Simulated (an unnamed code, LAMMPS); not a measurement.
## Ionic liquid EMIM+ formate with water at 400 K (133 atoms): a reference run and its variants

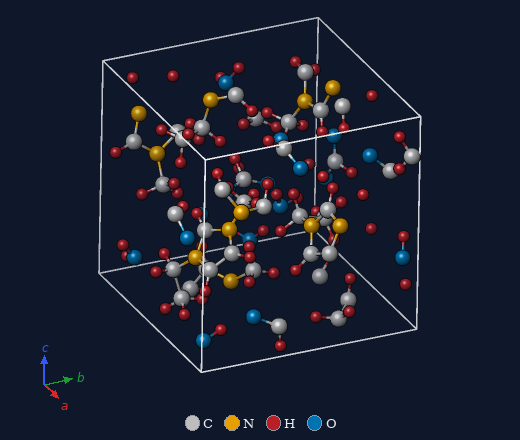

The cell (carbon light grey, nitrogen orange, hydrogen red, oxygen blue). Bonds to atoms that aren't drawn are left out. Some periodic images of atoms are drawn too.

Density of this cell: 1.09 g/cm³. The cell holds 133 atoms: 35 C, 10 N, 72 H and 16 O. Its edges and angles: a = 11.074 Å, b = 11.074 Å, c = 11.074 Å, α = 90.0°, β = 90.0°, γ = 90.0°. 5 EMIM+, 5 formate, 6 H2O placed at random, at 1.09 g/cm³; overlaps pushed apart, then 10 ps at 700 K with MMFF94 bonds, angles, torsions, charges and radii (Halgren, J. Comput. Chem. 17, 490 (1996)) in harmonic and 12-6 forms; SPC/E water (Berendsen, Grigera and Straatsma, J. Phys. Chem. 91, 6269 (1987)); charges of ions scaled by 0.8. Snapshot after 30 ps at 400 K and fixed volume.

Geometry: as built.

Reference run: Kohn-Sham DFT, PBE+D3(BJ), PAW (set soft_2), plane waves (unnamed code), cutoff 420 eV, Γ point, fermi-dirac smearing of 0.025 eV.

| Item | Value |
| --- | --- |
| r.m.s. force component | 0.9606 eV/Å |
| pressure | 1.47 GPa |
| gap (highest filled to lowest empty level) | 2.661 eV |
| SCF cycles | 11 |
| time | 14 s on 8 threads of Intel Xeon Platinum 8259CL at 2.50GHz (Skylake/Cascade Lake), shared host |

Q: Estimate how much each variant changes the results, and its time and memory.
- k-mesh 2×2×2
- functional HSE06+D3(BJ)
- support functions high
- dispersion D3(BJ)+ATM
- basis.ecutrho_ratio = 6

Each row is set against the plane-wave reference (Kohn-Sham DFT, PBE+D3(BJ), PAW (set soft_2), plane waves; r.m.s. force component 0.961 eV/Å). Energies are set beside the reference only for runs with its functional, potentials and electron count. Times are for 8 threads of Intel Xeon Platinum 8259CL at 2.50GHz (Skylake/Cascade Lake), shared host. The reference's time includes grids, which some other runs skip.

| run | Δ force, r.m.s. (meV/Å) | share of r.m.s. force (%) | Δ energy (meV/atom) | Δ pressure (GPa) | Δ gap (eV) | cycles | time | host memory (GiB) |
| --- | --- | --- | --- | --- | --- | --- | --- | --- |
| reference | - | - | - | - | - | 11 | 14 s | 1.7 |
| k-mesh 2×2×2 | 1.66 | 0.173 | 0.204 | -0.0016 | -0.0014 | 11 | 65 s | 13 |
| functional HSE06+D3(BJ) | 279 | 29.0 | - | -2.65 | 1.65 | 19 | 1.8 min | 3.5 |
| support functions high | 6.42 | 0.668 | -4.05 | -0.0427 | -5.0e-4 | 20 | 4.2 min | 8.7 |
| dispersion D3(BJ)+ATM | 1.82 | 0.189 | - | 0.0631 | 0 | 11 | 11 s | 1.7 |
| basis.ecutrho_ratio = 6 | 0.002 | 2.0e-4 | -0.0014 | 0 | 0 | 11 | 12 s | 2.0 |

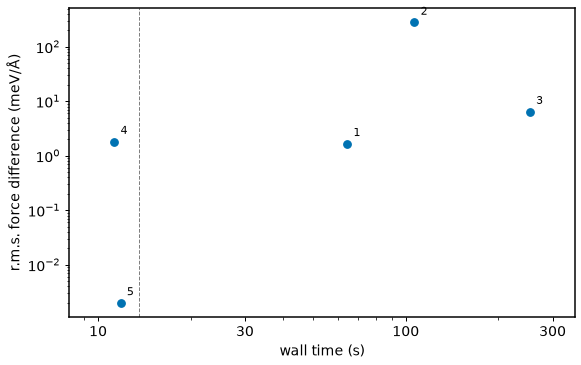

Force difference from the reference against wall time; the dashed line marks the reference's time. Points: 1 k-mesh 2×2×2; 2 functional HSE06+D3(BJ); 3 support functions high; 4 dispersion D3(BJ)+ATM; 5 basis.ecutrho_ratio = 6.

Among the changes of functional, dispersion, potentials or spin set against this reference, functional HSE06+D3(BJ) moves the forces most, by 279 meV/Å r.m.s. (29 %). Among numerical settings the force difference runs from 0.002 meV/Å (basis.ecutrho_ratio = 6) to 6.4 meV/Å (support functions high). At 133 atoms the run with support functions high takes roughly 19 times the time of plane waves (whose run also made extra analyses, so the like-for-like ratio is larger), in 20 SCF cycles against 11. In energy the support functions at preset levels lie below plane waves at 420 eV. Their grid holds more waves than that cutoff, so part of the difference is likely the reference's own basis error. The gap changes by +1.65 eV with HSE06 (besides, the parameters of the dispersion term change with the functional). 

[Hosts, paths, dates, database ids (printed as entryN), source tags and the programs' standing remarks are cut or masked in the printed files.]

[The MMFF94 radii named for the starting cell were scaled by 0.96; in molecules described by MMFF94, hydrogen bound to N, O or S took a small fixed 12-6 site in their place.]
